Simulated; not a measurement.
**B2H2 (triplet): PBE, r2SCAN, PBE0, B3LYP, r2SCANh, wB97M-V over vertical spin and charge gaps, cc-pVTZ**

Aim: run B2H2 (triplet) with these functionals over vertical spin and charge gaps, and hold them against the top wave-function level at the same points.

Computed with an electronic-structure code, Gaussian basis. Level: cc-pVTZ, all electrons in the functionals.

Plan: PBE, r2SCAN, PBE0, B3LYP, r2SCANh, wB97M-V, at charge 0, triplet; charge 0, singlet; charge 0, quintet; charge 1, doublet; charge 1, quartet (not every functional at every point).

7 further runs of the same task are left out: 3 for a known fault of the program, 4 set aside as unsound or not needed.

### 1 The system

The geometry is a PBE0/def2-TZVP stationary point (not a proven minimum).

4 atoms, charge 0, spin multiplicity 3.

Atoms are counted from 1 here; the program's logs count them from 0.

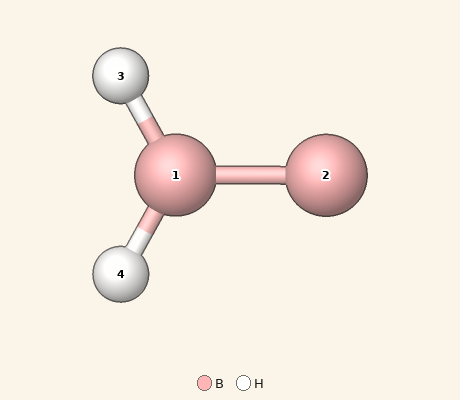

The structure; boron pink, hydrogen white; atoms are numbered from 1 in the order of the file.

No dispersion term is added; wB97M-V holds VV10 nonlocal correlation. B3LYP takes the VWN-RPA correlation.

The geometry shown and the zero of energy belong to the point charge 0, triplet. The yardstick, UCCSDT(Q), and other wave-function levels (R restricted, U unrestricted, valence and pair active spaces) come from earlier runs.

### 2 PBE, charge 0, triplet

in.yaml reads:

```yaml
crystal:
  periodic: [false, false, false]
  atoms:
    - {symbol: B, position_ang: [0.000000, 0.000000, 0.675628]}
    - {symbol: B, position_ang: [0.000000, 0.000000, -0.909454]}
    - {symbol: H, position_ang: [0.000000, 1.047868, 1.253990]}
    - {symbol: H, position_ang: [0.000000, -1.047868, 1.253990]}
basis:
  gaussian: {orbitals: cc-pVTZ}
magnetization: {spin_polarized: true, initial_magnetization: 2}
hamiltonian: {xc: {name: PBE}}
output: {orbitals: {seedname: orbitals}}
```

On the command line:

```
$ dft run in.yaml --threads 2 --pin off --events-out ev --progress --plain --max-ram 24576MiB --backend cuda --devices 0, --max-vram 18GiB
```

What it wrote, shortened:

```text
Functional definition: PBE
  name "PBE"
  cite "Perdew, Burke & Ernzerhof, Phys. Rev. Lett. 77, 3865 (1996) doi:10.1103/PhysRevLett.77.3865"
  parent pbe
[...]
544 factors; their error is unknown
[...]
mean field -1378.03626511 eV, -50.6418986761 hartree, gradient 1.5e-5 eV, S^2 2.003879; 0 other end points of the search recorded, 0 dependent functions left out
reference -1378.03630071 eV, -50.6418999846 hartree; 7, 5 occupied and 81, 83 virtual orbitals, 544 factors
Total energy: -1378.03630071 eV, -50.6418999846 hartree
```

Run time: 16 s. Hardware: 1 × H100 (card shared with other runs) with 2 threads of AMD EPYC 7R13, shared host; peak host memory 0.75 GiB.

From the report: ⟨S²⟩ of the determinant 2.004 (pure triplet: 2.00).

### 3 PBE, charge 0, singlet

Changes to in.yaml since step 2:

```diff
@@ -9,3 +9,3 @@
   gaussian: {orbitals: cc-pVTZ}
-magnetization: {spin_polarized: true, initial_magnetization: 2}
+magnetization: {spin_polarized: true, initial_magnetization: 0}
 hamiltonian: {xc: {name: PBE}}
```

On the command line:

```
$ dft run in.yaml --threads 1 --pin off --events-out ev --progress --plain --max-ram 4096MiB --backend cpu
```

What it wrote, shortened:

```text
Functional definition: PBE
  name "PBE"
  cite "Perdew, Burke & Ernzerhof, Phys. Rev. Lett. 77, 3865 (1996) doi:10.1103/PhysRevLett.77.3865"
  parent pbe
[...]
544 factors; their error is unknown
[...]
mean field -1377.74179601 eV, -50.6310771364 hartree, gradient 1.0e-6 eV, S^2 1.005537; 11 other end points of the search recorded, 0 dependent functions left out
reference -1377.74182996 eV, -50.6310783841 hartree; 6, 6 occupied and 82, 82 virtual orbitals, 544 factors
Total energy: -1377.74182996 eV, -50.6310783841 hartree
```

Wall time 9 s (1 thread of AMD EPYC 7R13, shared host).

From the report: ⟨S²⟩ of the determinant 1.006 (pure singlet: 0.00). The determinant is far from a pure spin state, so its energy mixes those of several spin states (harmless only where they are near-degenerate, as at dissociation).

From charge 0, triplet: +28.4 kJ/mol.

### 4 PBE, charge 0, quintet

Changes to in.yaml since step 3:

```diff
@@ -9,3 +9,3 @@
   gaussian: {orbitals: cc-pVTZ}
-magnetization: {spin_polarized: true, initial_magnetization: 0}
+magnetization: {spin_polarized: true, initial_magnetization: 4}
 hamiltonian: {xc: {name: PBE}}
```

On the command line:

```
$ dft run in.yaml --threads 2 --pin off --events-out ev --progress --plain --max-ram 24576MiB --backend cuda --devices 0, --max-vram 18GiB
```

What it wrote, shortened:

```text
Functional definition: PBE
  name "PBE"
  cite "Perdew, Burke & Ernzerhof, Phys. Rev. Lett. 77, 3865 (1996) doi:10.1103/PhysRevLett.77.3865"
  parent pbe
[...]
544 factors; their error is unknown
[...]
mean field -1373.14949627 eV, -50.4623132338 hartree, gradient 4.1e-5 eV, S^2 6.003162; 4 other end points of the search recorded, 0 dependent functions left out
reference -1373.14953290 eV, -50.4623145797 hartree; 8, 4 occupied and 80, 84 virtual orbitals, 544 factors
Total energy: -1373.14953290 eV, -50.4623145797 hartree
```

Run time: 17 s. Hardware: 1 × H100 (card shared with other runs) with 2 threads of AMD EPYC 7R13, shared host; peak host memory 0.76 GiB.

From the report: ⟨S²⟩ of the determinant 6.003 (pure quintet: 6.00).

From charge 0, triplet: +471.5 kJ/mol.

### 5 PBE, charge 1, doublet

Changes to in.yaml since step 4:

```diff
@@ -9,3 +9,4 @@
   gaussian: {orbitals: cc-pVTZ}
-magnetization: {spin_polarized: true, initial_magnetization: 4}
+total_charge: 1
+magnetization: {spin_polarized: true, initial_magnetization: 1}
 hamiltonian: {xc: {name: PBE}}
```

The command is unchanged.

What it wrote, shortened:

```text
Functional definition: PBE
  name "PBE"
  cite "Perdew, Burke & Ernzerhof, Phys. Rev. Lett. 77, 3865 (1996) doi:10.1103/PhysRevLett.77.3865"
  parent pbe
[...]
544 factors; their error is unknown
[...]
mean field -1368.57184819 eV, -50.2940877697 hartree, gradient 5.2e-5 eV, S^2 0.752470; 5 other end points of the search recorded, 0 dependent functions left out
reference -1368.57188467 eV, -50.2940891104 hartree; 6, 5 occupied and 82, 83 virtual orbitals, 544 factors
Total energy: -1368.57188467 eV, -50.2940891104 hartree
```

It took 16 s on 1 × H100 (card shared with other runs) with 2 threads of AMD EPYC 7R13, shared host; peak host memory 0.76 GiB.

From the report: ⟨S²⟩ of the determinant 0.752 (pure doublet: 0.75).

From charge 0, triplet: +913.2 kJ/mol.

### 6 PBE, charge 1, quartet

Changes to in.yaml since step 5:

```diff
@@ -10,3 +10,3 @@
 total_charge: 1
-magnetization: {spin_polarized: true, initial_magnetization: 1}
+magnetization: {spin_polarized: true, initial_magnetization: 3}
 hamiltonian: {xc: {name: PBE}}
```

Same command.

What it wrote, shortened:

```text
Functional definition: PBE
  name "PBE"
  cite "Perdew, Burke & Ernzerhof, Phys. Rev. Lett. 77, 3865 (1996) doi:10.1103/PhysRevLett.77.3865"
  parent pbe
[...]
544 factors; their error is unknown
[...]
mean field -1365.44953492 eV, -50.1793448732 hartree, gradient 1.7e-6 eV, S^2 3.754230; 3 other end points of the search recorded, 0 dependent functions left out
reference -1365.44957346 eV, -50.1793462895 hartree; 7, 4 occupied and 81, 84 virtual orbitals, 544 factors
Total energy: -1365.44957346 eV, -50.1793462895 hartree
```

Run time: 14 s. Hardware: 1 × H100 (card shared with other runs) with 2 threads of AMD EPYC 7R13, shared host; peak host memory 0.76 GiB.

From the report: ⟨S²⟩ of the determinant 3.754 (pure quartet: 3.75).

From charge 0, triplet: +1214.4 kJ/mol.

### 7 r2SCAN, charge 0, triplet

Changes to in.yaml since step 6:

```diff
@@ -9,5 +9,4 @@
   gaussian: {orbitals: cc-pVTZ}
-total_charge: 1
-magnetization: {spin_polarized: true, initial_magnetization: 3}
-hamiltonian: {xc: {name: PBE}}
-output: {orbitals: {seedname: orbitals}}
+magnetization: {spin_polarized: true, initial_magnetization: 2}
+hamiltonian: {xc: {name: r2SCAN}}
+output: {forces: true}
```

The command is unchanged.

What it wrote:

```text
Functional definition: r2SCAN
  name "r2SCAN"
  cite "Furness, Kaplan, Ning, Perdew & Sun, J. Phys. Chem. Lett. 11, 8208 (2020) doi:10.1021/acs.jpclett.0c02405"
  cite "Furness, Kaplan, Ning, Perdew & Sun, J. Phys. Chem. Lett. 11, 9248 (2020) doi:10.1021/acs.jpclett.0c03077"
  parent r2scan
  parameter k0 = 0.174
  parameter k1 = 0.065
  parameter a1 = 4.9479
  exchange = r2scan_x(k0 = k0, k1 = k1, a1 = a1)
  correlation = r2scan_c
544 factors; their error is unknown
mean field evaluation 1: about -1376.0804 eV, gradient 2.2e1 eV
mean field evaluation 2: about -1369.2327 eV, gradient 3.5e1 eV
mean field evaluation 4: about -1379.6403 eV, gradient 2.1e0 eV
mean field evaluation 8: about -1379.6653 eV, gradient 3.7e-2 eV
mean field evaluation 16: about -1379.6653 eV, gradient 3.2e-5 eV
mean field -1379.66530091 eV, -50.7017646377 hartree, gradient 3.2e-5 eV, S^2 2.005938; 0 other end points of the search recorded, 0 dependent functions left out
the calculation of the forces begins
reference -1379.66531327 eV, -50.7017650918 hartree; 7, 5 occupied and 81, 83 virtual orbitals, 544 factors
Total energy: -1379.66531327 eV, -50.7017650918 hartree
Atom 0 at     0.000000     0.000000     0.675628 Å, force     0.000000    -0.000000    -0.055756 eV/Å
Atom 1 at     0.000000     0.000000    -0.909454 Å, force    -0.000000    -0.000000     0.041681 eV/Å
Atom 2 at     0.000000     1.047868     1.253990 Å, force    -0.000000    -0.040954     0.007037 eV/Å
Atom 3 at     0.000000    -1.047868     1.253990 Å, force    -0.000000     0.040954     0.007037 eV/Å
Dipole moment:    -0.000000    -0.000000    -0.129835 e Å
```

It took 14 s on 1 × H100 (card shared with other runs) with 2 threads of AMD EPYC 7R13, shared host; peak host memory 0.76 GiB.

From the report: ⟨S²⟩ of the determinant 2.006 (pure triplet: 2.00).

### 8 r2SCAN, charge 0, singlet

Changes to in.yaml since step 7:

```diff
@@ -9,4 +9,3 @@
   gaussian: {orbitals: cc-pVTZ}
-magnetization: {spin_polarized: true, initial_magnetization: 2}
+magnetization: {spin_polarized: true, initial_magnetization: 0}
 hamiltonian: {xc: {name: r2SCAN}}
-output: {forces: true}
```

On the command line:

```
$ dft run in.yaml --threads 1 --pin off --events-out ev --progress --plain --max-ram 4096MiB --backend cpu
```

What it wrote, shortened:

```text
Functional definition: r2SCAN
  name "r2SCAN"
  cite "Furness, Kaplan, Ning, Perdew & Sun, J. Phys. Chem. Lett. 11, 8208 (2020) doi:10.1021/acs.jpclett.0c02405"
  cite "Furness, Kaplan, Ning, Perdew & Sun, J. Phys. Chem. Lett. 11, 9248 (2020) doi:10.1021/acs.jpclett.0c03077"
  parent r2scan
[...]
544 factors; their error is unknown
[...]
mean field -1379.31414972 eV, -50.6888600695 hartree, gradient 2.4e-6 eV, S^2 1.011420; 5 other end points of the search recorded, 0 dependent functions left out
reference -1379.31416190 eV, -50.6888605171 hartree; 6, 6 occupied and 82, 82 virtual orbitals, 544 factors
Total energy: -1379.31416190 eV, -50.6888605171 hartree
```

Run time: 13 s. Hardware: 1 thread of AMD EPYC 7R13, shared host.

From the report: ⟨S²⟩ of the determinant 1.011 (pure singlet: 0.00). The determinant is far from a pure spin state, so its energy mixes those of several spin states (harmless only where they are near-degenerate, as at dissociation).

From charge 0, triplet: +33.9 kJ/mol.

### 9 r2SCAN, charge 0, quintet

Changes to in.yaml since step 8:

```diff
@@ -9,3 +9,4 @@
   gaussian: {orbitals: cc-pVTZ}
-magnetization: {spin_polarized: true, initial_magnetization: 0}
+magnetization: {spin_polarized: true, initial_magnetization: 4}
 hamiltonian: {xc: {name: r2SCAN}}
+output: {forces: true}
```

On the command line:

```
$ dft run in.yaml --threads 2 --pin off --events-out ev --progress --plain --max-ram 24576MiB --backend cuda --devices 0, --max-vram 18GiB
```

What it wrote:

```text
Functional definition: r2SCAN
  name "r2SCAN"
  cite "Furness, Kaplan, Ning, Perdew & Sun, J. Phys. Chem. Lett. 11, 8208 (2020) doi:10.1021/acs.jpclett.0c02405"
  cite "Furness, Kaplan, Ning, Perdew & Sun, J. Phys. Chem. Lett. 11, 9248 (2020) doi:10.1021/acs.jpclett.0c03077"
  parent r2scan
  parameter k0 = 0.174
  parameter k1 = 0.065
  parameter a1 = 4.9479
  exchange = r2scan_x(k0 = k0, k1 = k1, a1 = a1)
  correlation = r2scan_c
544 factors; their error is unknown
mean field evaluation 1: about -1372.3686 eV, gradient 1.6e1 eV
mean field evaluation 2: about -1370.9363 eV, gradient 2.2e1 eV
mean field evaluation 4: about -1374.8208 eV, gradient 4.2e0 eV
mean field evaluation 8: about -1374.9762 eV, gradient 4.7e-2 eV
mean field evaluation 16: about -1374.9646 eV, gradient 4.9e-5 eV
mean field evaluation 32: about -1374.0823 eV, gradient 5.4e-5 eV
mean field -1374.96461350 eV, -50.5290175616 hartree, gradient 5.0e-5 eV, S^2 6.007126; 4 other end points of the search recorded, 0 dependent functions left out
the calculation of the forces begins
reference -1374.96462598 eV, -50.5290180202 hartree; 8, 4 occupied and 80, 84 virtual orbitals, 544 factors
Total energy: -1374.96462598 eV, -50.5290180202 hartree
Atom 0 at     0.000000     0.000000     0.675628 Å, force    -0.000000    -0.000000     3.257764 eV/Å
Atom 1 at     0.000000     0.000000    -0.909454 Å, force     0.000000     0.000000    -2.061267 eV/Å
Atom 2 at     0.000000     1.047868     1.253990 Å, force    -0.000000     0.897057    -0.598248 eV/Å
Atom 3 at     0.000000    -1.047868     1.253990 Å, force     0.000000    -0.897057    -0.598248 eV/Å
Dipole moment:     0.000000    -0.000000     0.285860 e Å
```

Wall time 19 s (1 × H100 (card shared with other runs) with 2 threads of AMD EPYC 7R13, shared host); peak host memory 0.78 GiB.

From the report: ⟨S²⟩ of the determinant 6.007 (pure quintet: 6.00).

From charge 0, triplet: +453.5 kJ/mol.

### 10 r2SCAN, charge 1, doublet

Changes to in.yaml since step 9:

```diff
@@ -9,3 +9,4 @@
   gaussian: {orbitals: cc-pVTZ}
-magnetization: {spin_polarized: true, initial_magnetization: 4}
+total_charge: 1
+magnetization: {spin_polarized: true, initial_magnetization: 1}
 hamiltonian: {xc: {name: r2SCAN}}
```

The command is unchanged.

What it wrote:

```text
Functional definition: r2SCAN
  name "r2SCAN"
  cite "Furness, Kaplan, Ning, Perdew & Sun, J. Phys. Chem. Lett. 11, 8208 (2020) doi:10.1021/acs.jpclett.0c02405"
  cite "Furness, Kaplan, Ning, Perdew & Sun, J. Phys. Chem. Lett. 11, 9248 (2020) doi:10.1021/acs.jpclett.0c03077"
  parent r2scan
  parameter k0 = 0.174
  parameter k1 = 0.065
  parameter a1 = 4.9479
  exchange = r2scan_x(k0 = k0, k1 = k1, a1 = a1)
  correlation = r2scan_c
544 factors; their error is unknown
mean field evaluation 1: about -1358.6151 eV, gradient 3.6e1 eV
mean field evaluation 2: about -1271.1333 eV, gradient 9.5e1 eV
mean field evaluation 4: about -1368.4438 eV, gradient 7.9e0 eV
mean field evaluation 8: about -1370.1669 eV, gradient 4.4e-1 eV
mean field evaluation 16: about -1370.1496 eV, gradient 4.6e-4 eV
mean field evaluation 32: about -1369.1114 eV, gradient 9.5e-1 eV
mean field -1370.14960530 eV, -50.3520692742 hartree, gradient 2.0e-5 eV, S^2 0.754168; 3 other end points of the search recorded, 0 dependent functions left out
the calculation of the forces begins
reference -1370.14961815 eV, -50.3520697462 hartree; 6, 5 occupied and 82, 83 virtual orbitals, 544 factors
Total energy: -1370.14961815 eV, -50.3520697462 hartree
Atom 0 at     0.000000     0.000000     0.675628 Å, force     0.000000    -0.000000     2.802360 eV/Å
Atom 1 at     0.000000     0.000000    -0.909454 Å, force    -0.000000    -0.000000    -2.653899 eV/Å
Atom 2 at     0.000000     1.047868     1.253990 Å, force    -0.000000    -0.091007    -0.074230 eV/Å
Atom 3 at     0.000000    -1.047868     1.253990 Å, force    -0.000000     0.091007    -0.074230 eV/Å
Dipole moment:    -0.000000    -0.000000    -0.349553 e Å
```

It took 18 s on 1 × H100 (card shared with other runs) with 2 threads of AMD EPYC 7R13, shared host; peak host memory 0.77 GiB.

From the report: ⟨S²⟩ of the determinant 0.754 (pure doublet: 0.75).

From charge 0, triplet: +918.1 kJ/mol.

### 11 r2SCAN, charge 1, quartet

Changes to in.yaml since step 10:

```diff
@@ -10,3 +10,3 @@
 total_charge: 1
-magnetization: {spin_polarized: true, initial_magnetization: 1}
+magnetization: {spin_polarized: true, initial_magnetization: 3}
 hamiltonian: {xc: {name: r2SCAN}}
```

Launched as before.

What it wrote:

```text
Functional definition: r2SCAN
  name "r2SCAN"
  cite "Furness, Kaplan, Ning, Perdew & Sun, J. Phys. Chem. Lett. 11, 8208 (2020) doi:10.1021/acs.jpclett.0c02405"
  cite "Furness, Kaplan, Ning, Perdew & Sun, J. Phys. Chem. Lett. 11, 9248 (2020) doi:10.1021/acs.jpclett.0c03077"
  parent r2scan
  parameter k0 = 0.174
  parameter k1 = 0.065
  parameter a1 = 4.9479
  exchange = r2scan_x(k0 = k0, k1 = k1, a1 = a1)
  correlation = r2scan_c
544 factors; their error is unknown
mean field evaluation 1: about -1363.9920 eV, gradient 2.2e1 eV
mean field evaluation 2: about -1363.6316 eV, gradient 2.1e1 eV
mean field evaluation 4: about -1367.0300 eV, gradient 7.9e-1 eV
mean field evaluation 8: about -1367.0211 eV, gradient 1.8e-1 eV
mean field evaluation 16: about -1367.0212 eV, gradient 6.5e-5 eV
mean field evaluation 32: about -1366.9963 eV, gradient 3.2e-6 eV
mean field -1367.02119513 eV, -50.2371023207 hartree, gradient 4.5e-6 eV, S^2 3.759617; 3 other end points of the search recorded, 0 dependent functions left out
the calculation of the forces begins
reference -1367.02120879 eV, -50.2371028228 hartree; 7, 4 occupied and 81, 84 virtual orbitals, 544 factors
Total energy: -1367.02120879 eV, -50.2371028228 hartree
Atom 0 at     0.000000     0.000000     0.675628 Å, force     0.000000    -0.000000    -3.853450 eV/Å
Atom 1 at     0.000000     0.000000    -0.909454 Å, force    -0.000000     0.000000    -1.075788 eV/Å
Atom 2 at     0.000000     1.047868     1.253990 Å, force    -0.000000     0.930685     2.464619 eV/Å
Atom 3 at     0.000000    -1.047868     1.253990 Å, force    -0.000000    -0.930685     2.464619 eV/Å
Dipole moment:    -0.000000    -0.000000     0.153750 e Å
```

It took 18 s on 1 × H100 (card shared with other runs) with 2 threads of AMD EPYC 7R13, shared host; peak host memory 0.77 GiB.

From the report: ⟨S²⟩ of the determinant 3.760 (pure quartet: 3.75).

From charge 0, triplet: +1220.0 kJ/mol.

### 12 PBE0, charge 0, triplet

Changes to in.yaml since step 11:

```diff
@@ -9,5 +9,4 @@
   gaussian: {orbitals: cc-pVTZ}
-total_charge: 1
-magnetization: {spin_polarized: true, initial_magnetization: 3}
-hamiltonian: {xc: {name: r2SCAN}}
-output: {forces: true}
+magnetization: {spin_polarized: true, initial_magnetization: 2}
+hamiltonian: {xc: {name: PBE0}}
+output: {forces: true, orbitals: {seedname: orbitals}}
```

Launched as before.

What it wrote, shortened:

```text
Functional definition: PBE0
  name "PBE0"
  cite "Adamo & Barone, J. Chem. Phys. 110, 6158 (1999) doi:10.1063/1.478522"
  cite "Perdew, Burke & Ernzerhof, Phys. Rev. Lett. 77, 3865 (1996) doi:10.1103/PhysRevLett.77.3865"
  parent pbe
[...]
544 factors; their error is unknown
[...]
mean field -1378.43964247 eV, -50.6567225207 hartree, gradient 2.9e-5 eV, S^2 2.003930; 0 other end points of the search recorded, 0 dependent functions left out
[...]
Total energy: -1378.43966954 eV, -50.6567235155 hartree
Atom 0 at     0.000000     0.000000     0.675628 Å, force    -0.000000    -0.000000     0.011314 eV/Å
Atom 1 at     0.000000     0.000000    -0.909454 Å, force    -0.000000     0.000000     0.006702 eV/Å
Atom 2 at     0.000000     1.047868     1.253990 Å, force     0.000000    -0.017094    -0.009008 eV/Å
Atom 3 at     0.000000    -1.047868     1.253990 Å, force     0.000000     0.017094    -0.009008 eV/Å
Dipole moment:     0.000000    -0.000000    -0.129313 e Å
```

Wall time 20 s (1 × H100 (card shared with other runs) with 2 threads of AMD EPYC 7R13, shared host); peak host memory 0.78 GiB.

From the report: ⟨S²⟩ of the determinant 2.004 (pure triplet: 2.00).

### 13 PBE0, charge 0, singlet

Changes to in.yaml since step 12:

```diff
@@ -9,4 +9,4 @@
   gaussian: {orbitals: cc-pVTZ}
-magnetization: {spin_polarized: true, initial_magnetization: 2}
+magnetization: {spin_polarized: true, initial_magnetization: 0}
 hamiltonian: {xc: {name: PBE0}}
-output: {forces: true, orbitals: {seedname: orbitals}}
+output: {orbitals: {seedname: orbitals}}
```

On the command line:

```
$ dft run in.yaml --threads 1 --pin off --events-out ev --progress --plain --max-ram 4096MiB --backend cpu
```

What it wrote, shortened:

```text
Functional definition: PBE0
  name "PBE0"
  cite "Adamo & Barone, J. Chem. Phys. 110, 6158 (1999) doi:10.1063/1.478522"
  cite "Perdew, Burke & Ernzerhof, Phys. Rev. Lett. 77, 3865 (1996) doi:10.1103/PhysRevLett.77.3865"
  parent pbe
[...]
544 factors; their error is unknown
[...]
mean field -1378.12404633 eV, -50.6451245764 hartree, gradient 7.2e-6 eV, S^2 1.007389; 5 other end points of the search recorded, 0 dependent functions left out
reference -1378.12407212 eV, -50.6451255244 hartree; 6, 6 occupied and 82, 82 virtual orbitals, 544 factors
Total energy: -1378.12407212 eV, -50.6451255244 hartree
```

It took 7 s on 1 thread of AMD EPYC 7R13, shared host.

From the report: ⟨S²⟩ of the determinant 1.007 (pure singlet: 0.00). The determinant is far from a pure spin state, so its energy mixes those of several spin states (harmless only where they are near-degenerate, as at dissociation).

From charge 0, triplet: +30.5 kJ/mol.

(Continued in part 2 of 3.)
